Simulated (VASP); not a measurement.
# Neighbours in Li₂S, shell by shell

Li₂S (space group Fm3̄m, No. 225); a = 5.678 Å. This is the relaxed structure, by r²SCAN in VASP.

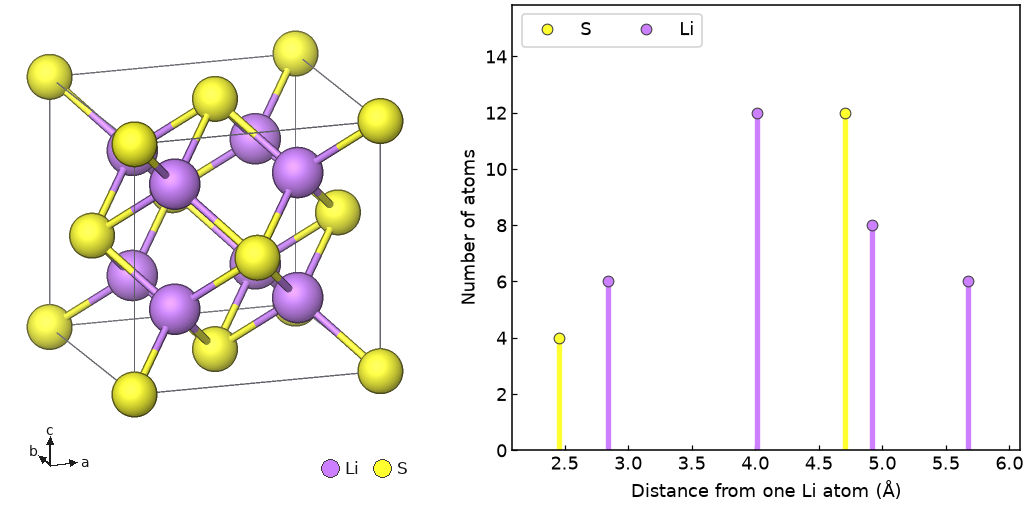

Counting outward from one Li, the atoms come in shells: 4 S at 2.46 Å, 6 Li at 2.84 Å, 12 Li at 4.01 Å and 12 S at 4.71 Å. These are the distances at which a pair distribution function of the crystal peaks. The nearest other Li atoms lie 2.84 Å away, 1.15 times as far as the first shell.

| distance (Å) | element | atoms |
| --- | --- | --- |
| 2.458 | S | 4 |
| 2.839 | Li | 6 |
| 4.015 | Li | 12 |
| 4.708 | S | 12 |
| 4.917 | Li | 8 |
| 5.678 | Li | 6 |

Cost of the run (VASP, cell relaxation, r2SCAN, Li2S, 3 atoms, k-mesh 12×12×12, cutoff 650 eV): 60 s of wall time on 4 MPI ranks of Intel Xeon 6975P-C (Granite Rapids), shared host.
